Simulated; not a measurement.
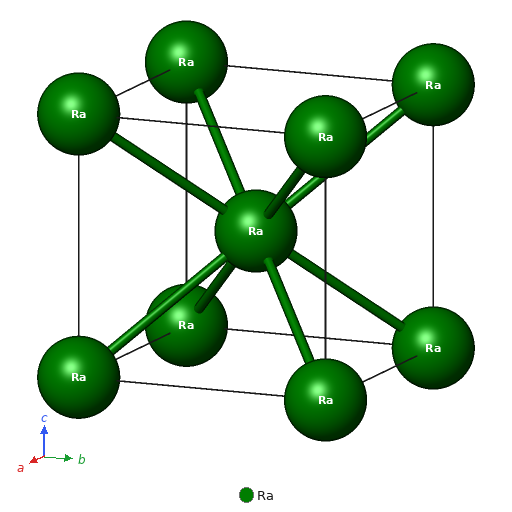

System: Ra, space group Im-3m (No. 229). The picture shows the conventional cell.

Starting cell:
```
CELL_PARAMETERS angstrom
-2.57400 2.57400 2.57400
2.57400 -2.57400 2.57400
2.57400 2.57400 -2.57400
ATOMIC_POSITIONS crystal
Ra 0.00000 0.00000 0.00000
```

Method: periodic Kohn-Sham DFT of a crystal at fixed atoms, scaled to the stated factor times the given cell; pressure positive in compression, energy less spherical unpolarised free atoms. Level: PBE, no spin-orbit coupling.

method all-electron LAPW; relativity scalar; k mesh 9×9×9; occupations Fermi–Dirac; smearing width 0.03 eV; basis error target 1 (meV/atom); nucleus Gaussian.

V(given) is 68.22 Å³/atom.

What does the calculation give for the energy less free atoms and pressure against V/V(given)? The V/V(given) takes the values 0.96, 0.98, 1.00, 1.02, 1.04.

The energy less free atoms falls from −1.3217 eV/atom at V/V(given) 0.96 to −1.3335 eV/atom at 1.04. The pressure falls from 0.717 GPa at V/V(given) 0.96 to 0.011 GPa at 1.04.

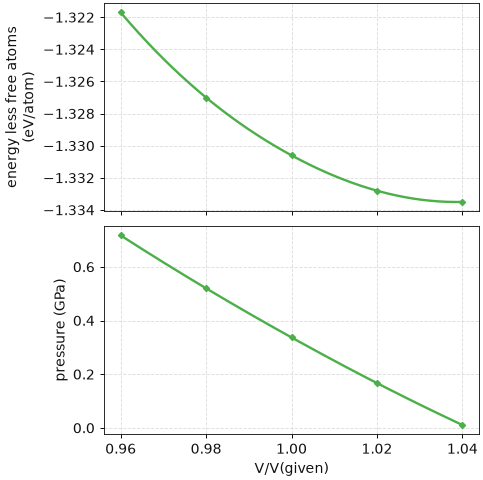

Caveats: no spin-orbit coupling on heavy atoms; the volumes run don't bracket the minimum of the energy, so any equilibrium value is extrapolated.

Time and hardware: 5 timed runs behind this took 4.3 to 7.5 s of wall time each (median 4.8 s), on one thread (processor not recorded). The program was a development build.
